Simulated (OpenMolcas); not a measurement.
**Multiconfigurational calculation for Co²⁺**

- system: Co²⁺, among 5 point charges of −1 e at 1.99 Å, square pyramid (C4v), axial distortion 1.08, whose field is part of the energies.
- method: state-averaged CASSCF, active space 7 electrons in the shell 3d, basis ANO-RCC-VTZP, DKH2 scalar Hamiltonian, spin-orbit coupling by RASSI with atomic mean-field integrals (OpenMolcas)

## The input
```
&GATEWAY
Coord
1

Co 0.0 0.0 0.0
Basis=ANO-RCC-VTZP
Group=NoSym
NoMove
AngMom=0.0 0.0 0.0
AMFI
XField
5 Angstrom 0
1.990000 0.000000 0.000000 -1.000000
0.000000 1.990000 0.000000 -1.000000
-1.990000 0.000000 0.000000 -1.000000
0.000000 -1.990000 0.000000 -1.000000
0.000000 0.000000 2.149200 -1.000000
&SEWARD
&RASSCF
FileOrb=start.orb
Symmetry=1
Spin=4
nActEl=7 0 0
Inactive=9
Ras2=5
CIRoot=10 10 1
SDav=10
CIMx=300
Iter=120 100
PrWF=0.3
OrbListing=Nothing
MaxOrb=0
>>> COPY $Project.JobIph JOB001
&RASSCF
FileOrb=start.orb
Symmetry=1
Spin=2
nActEl=7 0 0
Inactive=9
Ras2=5
CIRoot=40 40 1
SDav=40
CIMx=300
Iter=120 100
PrWF=0.3
OrbListing=Nothing
MaxOrb=0
>>> COPY $Project.JobIph JOB002
&RASSI
NrOfJobIphs=2 10 40
1 2 3 4 5 6 7 8 9 10
1 2 3 4 5 6 7 8 9 10 11 12 13 14 15 16 17 18 19 20 21 22 23 24 25 26 27
28 29 30 31 32 33 34 35 36 37 38 39 40
IphNames
JOB001
JOB002
EJob
SpinOrbit
DIPRint=1.0
SOCoupling=1000.0
Subsets=2
Property=9
'ANGMOM' 1 'ANGMOM' 2 'ANGMOM' 3 'MLTPL  1' 1 'MLTPL  1' 2 'MLTPL  1' 3
'AMFI' 1 'AMFI' 2 'AMFI' 3
SOProperty=3
'ANGMOM' 1 'ANGMOM' 2 'ANGMOM' 3
```

The file start.orb holds starting orbitals from an earlier step. A driver script formed the levels outside the program, from RASSI's spin-orbit matrix and the active-space energies, averaged over the components of each term or state.

Hardware: 1 thread of Arm Neoverse V1, 24 GiB of memory available, shared host.

Run as:
```bash
OMP_NUM_THREADS=1 MOLCAS_MEM=1689 MOLCAS_PROJECT=a pymolcas a.inp > a.log  # once for each step of the input, in one work folder
```

## Log (extracts)
```
--- SEWARD ---
Basis set label: CO.ANO-RCC...6S5P3D2F1G.

      Electronic valence basis set:
      ------------------
      Associated Effective Charge  27.000000 au
      Associated Actual Charge     27.000000 au
      Nuclear Model: Point charge

      Shell  nPrim  nBasis  Cartesian Spherical Contaminant
         s      21       6        X
         p      15       5        X
         d      10       3                 X
         f       6       2                 X
         g       4       1                 X
                  Relativistic Douglas-Kroll-Hess integrals:
                    - DKH order of Hamiltonian: 2
                    - DKH order of Properties : 0
                  Atomic mean-field integrals
--- RASSCF ---
Wave function specifications:
      -----------------------------

      Number of closed shell electrons          18
      Number of electrons in active shells       7
      Max number of holes in RAS1 space          0
      Max nr of electrons in RAS3 space          0
      Number of inactive orbitals                9
      Number of active orbitals                  5
      Number of secondary orbitals              45
      Spin quantum number                      1.5
      State symmetry                             1
Orbital specifications:
      -----------------------

      Symmetry species                           1
                                                 a
      Frozen orbitals                            0
      Inactive orbitals                          9
      Active orbitals                            5
      RAS1 orbitals                              0
      RAS2 orbitals                              5
      RAS3 orbitals                              0
      Secondary orbitals                        45
      Deleted orbitals                           0
      Number of basis functions                 59
      Number of CSFs                            10
      Number of root(s) required                10
      Iter CI   SX   CI       RASSCF       Energy    max ROT     max BLB   max BLB  Level Ln srch  Step   QN
          iter iter root      energy       change     param      element    value   shift minimum  type update
 Nr of preliminary CI iterations:   1
      Total energies have been shifted. Add                -1000.00 au
        1   1   15    0  -393.54564572    0.00E+00   9.65E-02   14  31 1  2.55E-01*  0.06   0.00    SX    NO
        2   1   15    0  -393.58084816   -3.52E-02*  5.17E-02    9  23 1  2.19E-01*  0.32   0.00    SX    NO
        3   1   14    0  -393.59861007   -1.78E-02* -3.87E-02    8  22 1 -1.43E-01*  0.12   0.00    SX    NO
        4   1   14    0  -393.60386505   -5.25E-03* -3.10E-02    9  23 1  1.14E-01*  0.27   0.00    SX    NO
        5   1   14    0  -393.60851657   -4.65E-03* -1.24E-02    8  22 1 -8.74E-02*  0.15   0.58    LS   YES
        6   1   11    0  -393.61422519   -5.71E-03*  3.31E-03    8  22 1 -7.01E-03*  0.20   1.06    QN   YES
        7   1   10    0  -393.61427693   -5.17E-05*  2.70E-03   12  15 1 -1.59E-03*  0.20   1.35    QN   YES
        8   1    9    0  -393.61428606   -9.13E-06* -8.12E-04    9  23 1  6.32E-04*  0.20   1.23    QN   YES
        9   1    8    0  -393.61428681   -7.55E-07*  6.95E-05    9  23 1  1.94E-04*  0.20   1.13    QN   YES
       10   1    7    0  -393.61428684   -2.64E-08* -1.11E-05    9  23 1  1.80E-05   0.20   1.12    QN   YES
       11   1    5    0  -393.61428684   -8.68E-10  -2.24E-06   11  28 1  3.99E-06   0.20   1.14    QN   YES
      Convergence after 11 iterations
       12   1    5    0  -393.61428684   -3.25E-11  -2.24E-06    9  23 1 -1.15E-06   0.20   1.14    QN   YES
      Natural orbitals and occupation numbers for root  1
      sym 1:   1.104413   1.895587   1.000000   1.895587   1.104413
      Natural orbitals and occupation numbers for root  2
      sym 1:   1.000000   1.932216   1.932216   1.067784   1.067784
      Natural orbitals and occupation numbers for root  3
      sym 1:   1.932216   1.067784   1.000000   1.932216   1.067784
::    RASSCF root number  1 Total energy:  -1393.64841653
::    RASSCF root number  2 Total energy:  -1393.64578507
::    RASSCF root number  3 Total energy:  -1393.64578507
::    RASSCF root number  4 Total energy:  -1393.64200269
::    RASSCF root number  5 Total energy:  -1393.63437805
::    RASSCF root number  6 Total energy:  -1393.63437805
::    RASSCF root number  7 Total energy:  -1393.63045059
::    RASSCF root number  8 Total energy:  -1393.56190764
::    RASSCF root number  9 Total energy:  -1393.56190764
::    RASSCF root number 10 Total energy:  -1393.53785707
--- RASSCF ---
Wave function specifications:
      -----------------------------

      Number of closed shell electrons          18
      Number of electrons in active shells       7
      Max number of holes in RAS1 space          0
      Max nr of electrons in RAS3 space          0
      Number of inactive orbitals                9
      Number of active orbitals                  5
      Number of secondary orbitals              45
      Spin quantum number                      0.5
      State symmetry                             1
Orbital specifications:
      -----------------------

      Symmetry species                           1
                                                 a
      Frozen orbitals                            0
      Inactive orbitals                          9
      Active orbitals                            5
      RAS1 orbitals                              0
      RAS2 orbitals                              5
      RAS3 orbitals                              0
      Secondary orbitals                        45
      Deleted orbitals                           0
      Number of basis functions                 59
      Number of CSFs                            40
      Number of root(s) required                40
      Iter CI   SX   CI       RASSCF       Energy    max ROT     max BLB   max BLB  Level Ln srch  Step   QN
          iter iter root      energy       change     param      element    value   shift minimum  type update
 Nr of preliminary CI iterations:   1
      Total energies have been shifted. Add                -1000.00 au
        1   1   13    0  -393.49303226    0.00E+00  -5.88E-03   14  31 1 -1.64E-02*  0.20   0.00    SX    NO
        2   1   12    0  -393.49325505   -2.23E-04* -3.30E-03    7  23 1 -1.60E-02*  0.18   0.00    SX    NO
        3   1   12    0  -393.49330515   -5.01E-05* -3.02E-03    7  23 1  9.92E-03*  0.19   0.00    SX    NO
        4   1   11    0  -393.49333577   -3.06E-05* -2.37E-03    7  23 1 -8.72E-03*  0.18   0.00    SX    NO
        5   1   11    0  -393.49335508   -1.93E-05* -1.06E-03    7  23 1  7.00E-03*  0.19   0.55    LS   YES
        6   1    8    0  -393.49339451   -3.94E-05*  1.16E-04   12  15 1 -1.03E-04*  0.19   1.01    QN   YES
        7   1    8    0  -393.49339454   -3.25E-08*  1.09E-04   12  15 1 -5.14E-05   0.19   1.76    QN   YES
        8   1    5    0  -393.49339455   -9.38E-09  -7.25E-06    7  23 1  9.19E-06   0.19   1.04    QN   YES
      Convergence after  8 iterations
        9   1    5    0  -393.49339455   -1.58E-10  -7.25E-06    7  23 1  3.00E-06   0.19   1.04    QN   YES
      Natural orbitals and occupation numbers for root  1
      sym 1:   1.681224   1.760231   1.209244   1.760231   0.589070
      Natural orbitals and occupation numbers for root  2
      sym 1:   1.668164   1.668164   1.331778   1.208444   1.123450
      Natural orbitals and occupation numbers for root  3
      sym 1:   1.606636   1.353007   1.523604   1.661260   0.855493
::    RASSCF root number  1 Total energy:  -1393.56439403
::    RASSCF root number  2 Total energy:  -1393.56161458
::    RASSCF root number  3 Total energy:  -1393.55981558
::    RASSCF root number  4 Total energy:  -1393.55981558
::    RASSCF root number  5 Total energy:  -1393.55711200
::    RASSCF root number  6 Total energy:  -1393.55483573
::    RASSCF root number  7 Total energy:  -1393.55428655
::    RASSCF root number  8 Total energy:  -1393.55428655
::    RASSCF root number  9 Total energy:  -1393.55348756
::    RASSCF root number 10 Total energy:  -1393.54251952
::    RASSCF root number 11 Total energy:  -1393.54251952
::    RASSCF root number 12 Total energy:  -1393.53520444
::    RASSCF root number 13 Total energy:  -1393.53112799
::    RASSCF root number 14 Total energy:  -1393.53043778
::    RASSCF root number 15 Total energy:  -1393.53043778
::    RASSCF root number 16 Total energy:  -1393.53026934
::    RASSCF root number 17 Total energy:  -1393.52672806
::    RASSCF root number 18 Total energy:  -1393.52672806
::    RASSCF root number 19 Total energy:  -1393.52458161
::    RASSCF root number 20 Total energy:  -1393.52096101
::    RASSCF root number 21 Total energy:  -1393.51967340
::    RASSCF root number 22 Total energy:  -1393.51855275
::    RASSCF root number 23 Total energy:  -1393.51855275
::    RASSCF root number 24 Total energy:  -1393.51671879
::    RASSCF root number 25 Total energy:  -1393.51509610
::    RASSCF root number 26 Total energy:  -1393.51360442
::    RASSCF root number 27 Total energy:  -1393.51360442
::    RASSCF root number 28 Total energy:  -1393.51356455
::    RASSCF root number 29 Total energy:  -1393.44818219
::    RASSCF root number 30 Total energy:  -1393.44818219
--- RASSI ---
SPIN-FREE ENERGIES:
  (Shifted by EMIN (a.u.) =      -1393.6484165273)

 SF State       Relative EMIN(au)   Rel lowest level(eV)    D:o, cm**(-1)      L_eff

     1             0.0000000000        0.0000000000              0.0000         3.0
     2             0.0026314587        0.0716056394            577.5384         3.0
     3             0.0026314587        0.0716056394            577.5384         3.0
     4             0.0064138404        0.1745294880           1407.6753         3.0
     5             0.0140384738        0.3820063324           3081.0889         3.0
     6             0.0140384738        0.3820063324           3081.0889         3.0
     7             0.0179659360        0.4888780228           3943.0672         3.0
    11             0.0840225009        2.2863687241          18440.8074         4.0
     9             0.0865088853        2.3540266908          18986.5057         1.1
     8             0.0865088853        2.3540266908          18986.5057         1.1
    12             0.0868019504        2.3620013992          19050.8261         4.1
    13             0.0886009461        2.4109545673          19445.6600         4.0
    14             0.0886009461        2.4109545673          19445.6600         4.0
    15             0.0913045292        2.4845228102          20039.0279         4.0
    16             0.0935807932        2.5464631100          20538.6101         4.0
    17             0.0941299725        2.5614070396          20659.1410         4.1
    18             0.0941299725        2.5614070396          20659.1410         4.1
    19             0.0949289678        2.5831488099          20834.5002         4.0
    20             0.1058970068        2.8816043546          23241.7065         4.6
    21             0.1058970068        2.8816043546          23241.7065         4.6
    10             0.1105594566        3.0084760761          24264.9960         1.1
    22             0.1132120910        3.0806579369          24847.1819         3.2
    23             0.1172885416        3.1915838067          25741.8594         4.0
    24             0.1179787445        3.2103651849          25893.3415         2.5
    25             0.1179787445        3.2103651849          25893.3415         2.5
    26             0.1181471892        3.2149488004          25930.3108         4.9
    27             0.1216884692        3.3113119381          26707.5319         4.8
    28             0.1216884692        3.3113119381          26707.5319         4.8
    29             0.1238349197        3.3697198301          27178.6233         4.9
    30             0.1274555178        3.4682413233          27973.2528         2.2
    31             0.1287431223        3.5032788286          28255.8493         4.9
    32             0.1298637822        3.5337735360          28501.8057         4.8
    33             0.1298637822        3.5337735360          28501.8057         4.8
    34             0.1316977335        3.5836778928          28904.3115         4.8
    35             0.1333204299        3.6278337126          29260.4522         2.1
    36             0.1348121031        3.6684242086          29587.8366         2.0
    37             0.1348121031        3.6684242086          29587.8366         2.0
    38             0.1348519753        3.6695091867          29596.5876         2.1
    39             0.2002343416        5.4486540082          43946.3583         3.0
    40             0.2002343416        5.4486540082          43946.3583         3.0
Eigenvalues of complex Hamiltonian:
   -----------------------------------
  (Shifted by EMIN (a.u.) =      -1393.6484165273)

 SO State       Relative EMIN(au)   Rel lowest level(eV)    D:o, cm**(-1)     J-value

     1            -0.0025816381        0.0000000000              0.0000         4.3
     2            -0.0025816381        0.0000000000              0.0000         4.3
     3            -0.0017860716        0.0216484669            174.6067         4.0
     4            -0.0017860716        0.0216484669            174.6067         4.0
     5             0.0008567833        0.0935642128            754.6463         3.5
     6             0.0008567833        0.0935642128            754.6463         3.5
     7             0.0022509147        0.1315004621           1060.6228         3.2
     8             0.0022509147        0.1315004621           1060.6228         3.2
     9             0.0030288434        0.1526689809           1231.3584         2.8
    10             0.0030288434        0.1526689809           1231.3584         2.8
    11             0.0040384176        0.1801408939           1452.9343         2.3
    12             0.0040384176        0.1801408939           1452.9343         2.3
    13             0.0066215101        0.2504304210           2019.8576         2.1
    14             0.0066215101        0.2504304210           2019.8576         2.1
    15             0.0076765722        0.2791401234           2251.4169         2.0
    16             0.0076765722        0.2791401234           2251.4169         2.0
    17             0.0113912980        0.3802229629           3066.7050         2.1
    18             0.0113912980        0.3802229629           3066.7050         2.1
    19             0.0126931470        0.4156480765           3352.4278         2.5
    20             0.0126931470        0.4156480765           3352.4278         2.5
    21             0.0139901693        0.4509418530           3637.0913         3.0
    22             0.0139901693        0.4509418530           3637.0913         3.0
    23             0.0165572937        0.5207968663           4200.5100         2.1
    24             0.0165572937        0.5207968663           4200.5100         2.1
    25             0.0189411894        0.5856659728           4723.7146         2.2
    26             0.0189411894        0.5856659728           4723.7146         2.2
    27             0.0198029042        0.6091144259           4912.8392         1.5
    28             0.0198029042        0.6091144259           4912.8392         1.5
    29             0.0829959770        2.3286855393          18782.1155         2.6
    30             0.0829959770        2.3286855393          18782.1155         2.6
    31             0.0851124171        2.3862768078          19246.6204         1.2
    32             0.0851124171        2.3862768078          19246.6204         1.2
    33             0.0856245337        2.4002122102          19359.0170         1.8
    34             0.0856245337        2.4002122102          19359.0170         1.8
    35             0.0857873996        2.4046440170          19394.7620         2.4
    36             0.0857873996        2.4046440170          19394.7620         2.4
    37             0.0863336290        2.4195076757          19514.6455         1.8
    38             0.0863336290        2.4195076757          19514.6455         1.8
    39             0.0872473795        2.4443720940          19715.1905         1.3
    40             0.0872473795        2.4443720940          19715.1905         1.3
    41             0.0875951884        2.4538364569          19791.5258         3.7
Weights of the five most important spin-orbit-free states for each spin-orbit state.

 SO State  Total energy (au)           Spin-free states, spin, and weights
 -------------------------------------------------------------------------------------------------------
    1        -0.002582       1 1.5  0.6785    3 1.5  0.1546    2 1.5  0.1546    4 1.5  0.0087   19 0.5  0.0010
    2        -0.002582       1 1.5  0.6785    3 1.5  0.1546    2 1.5  0.1546    4 1.5  0.0087   19 0.5  0.0010
    3        -0.001786       1 1.5  0.6408    3 1.5  0.1618    2 1.5  0.1618    4 1.5  0.0294    6 1.5  0.0020
    4        -0.001786       1 1.5  0.6408    2 1.5  0.1618    3 1.5  0.1618    4 1.5  0.0294    6 1.5  0.0020
    5         0.000857       2 1.5  0.3916    3 1.5  0.3916    4 1.5  0.1381    1 1.5  0.0604    7 1.5  0.0064
    6         0.000857       2 1.5  0.3916    3 1.5  0.3916    4 1.5  0.1381    1 1.5  0.0604    7 1.5  0.0064
    7         0.002251       3 1.5  0.4209    2 1.5  0.4209    4 1.5  0.1163    1 1.5  0.0208    5 1.5  0.0098
    8         0.002251       3 1.5  0.4209    2 1.5  0.4209    4 1.5  0.1163    1 1.5  0.0208    5 1.5  0.0098
    9         0.003029       2 1.5  0.3172    3 1.5  0.3172    1 1.5  0.2807    4 1.5  0.0749    7 1.5  0.0051
   10         0.003029       2 1.5  0.3172    3 1.5  0.3172    1 1.5  0.2807    4 1.5  0.0749    7 1.5  0.0051
   11         0.004038       3 1.5  0.2688    2 1.5  0.2688    1 1.5  0.2291    4 1.5  0.1561    5 1.5  0.0356
   12         0.004038       3 1.5  0.2688    2 1.5  0.2688    1 1.5  0.2291    4 1.5  0.1561    5 1.5  0.0356
```

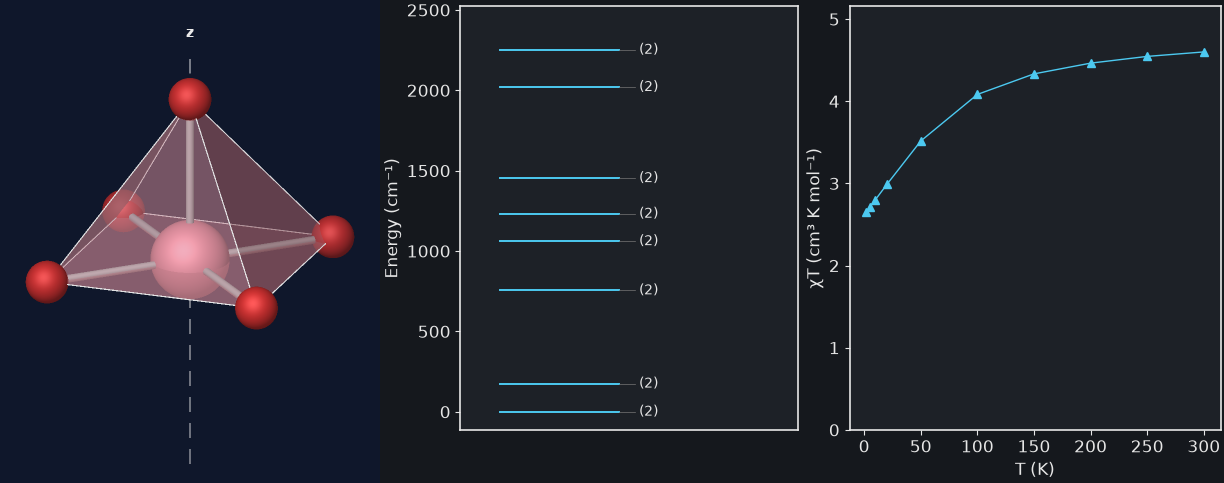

Co²⁺ (3d⁷) among 5 point charges of −1 e at 1.99 Å, arranged as: square pyramid (C4v), axial distortion 1.08, with its levels and susceptibility. Labels give the representation in O, Td, D4 or D3 as the site allows (double group for half-integer spin) where it could be assigned and, in brackets, the degeneracy; spin-free states, where drawn, share the zero of the spin-orbit levels. Powder susceptibility by Van Vleck's formula. The ground level is a Kramers doublet, 100 % from states of spin multiplicity 4. Its principal g values are 1.71, 6.36 and 6.36, easy-plane. The next level lies at 175 cm⁻¹. χT is 2.66 cm³ K mol⁻¹ at 2 K and 4.60 at 300 K, an effective moment of 6.07 μB.

## Summary

- outcome: converged
- energy of the lowest spin-free term: −1393.64842 hartree
- energy of the lowest spin-orbit level: −1393.65100 hartree
- largest spread among components of a term: 0.0 cm⁻¹
- wall time: 12 s

## Notes

Without dynamic correlation the splittings between terms come out too large, often by 20 to 50 %. Caveats: point charges lack covalency, field too small at true ligand charges; small active space favours high spin, ground spin may be wrong.
